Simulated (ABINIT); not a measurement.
# Infrared spectrum of NaH from first principles

NaH, cubic, space group Fm3̄m (No. 225); a = 4.694 Å. Zone-centre modes computed with LDA in ABINIT (a plane-wave cutoff of 1034 eV and 6 × 6 × 6 k-points), at the computed lattice constants. Each line is drawn with a width of 12 cm⁻¹, chosen for the plot; the lines are those of transverse modes, and the longitudinal ones of polar modes lie higher.

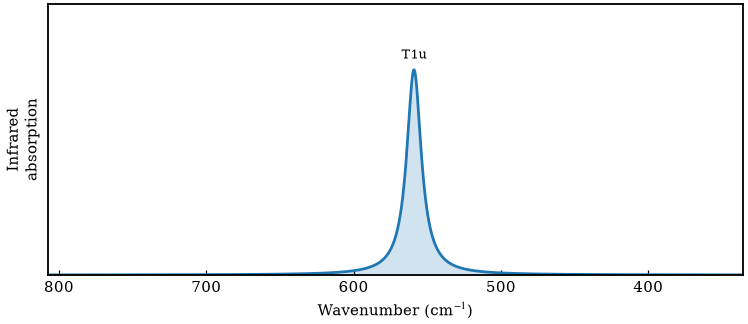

With two atoms in the primitive cell there are 3 optical modes. The two transverse ones lie at 559.0 cm⁻¹; the longitudinal one is lifted by its electric field. The crystal has a centre of inversion, so no mode shows in both spectra. The vibrations raise the dielectric constant from 3.36 (electrons alone) to 9.02. By the Lyddane–Sachs–Teller relation the longitudinal partner of the single infrared mode then lies at 917 cm⁻¹.

Measured cost of this study's runs, whether or not they are used above (ABINIT, LDA, NaH, 2 atoms, k-mesh 6×6×6, cutoff 38 Ha), on shared hosts:

| run | hardware | wall time |
| --- | --- | --- |
| single point | 2 MPI ranks of Arm Neoverse N1 | 8.9 s |
| zone-centre linear response | 2 MPI ranks of Arm Neoverse N1 | 11 min |
| zone-centre analysis | 1 thread of Arm Neoverse N1 | 1.6 s |

Each time is that of one step. Some steps read the files of earlier runs, which need not all be listed here.
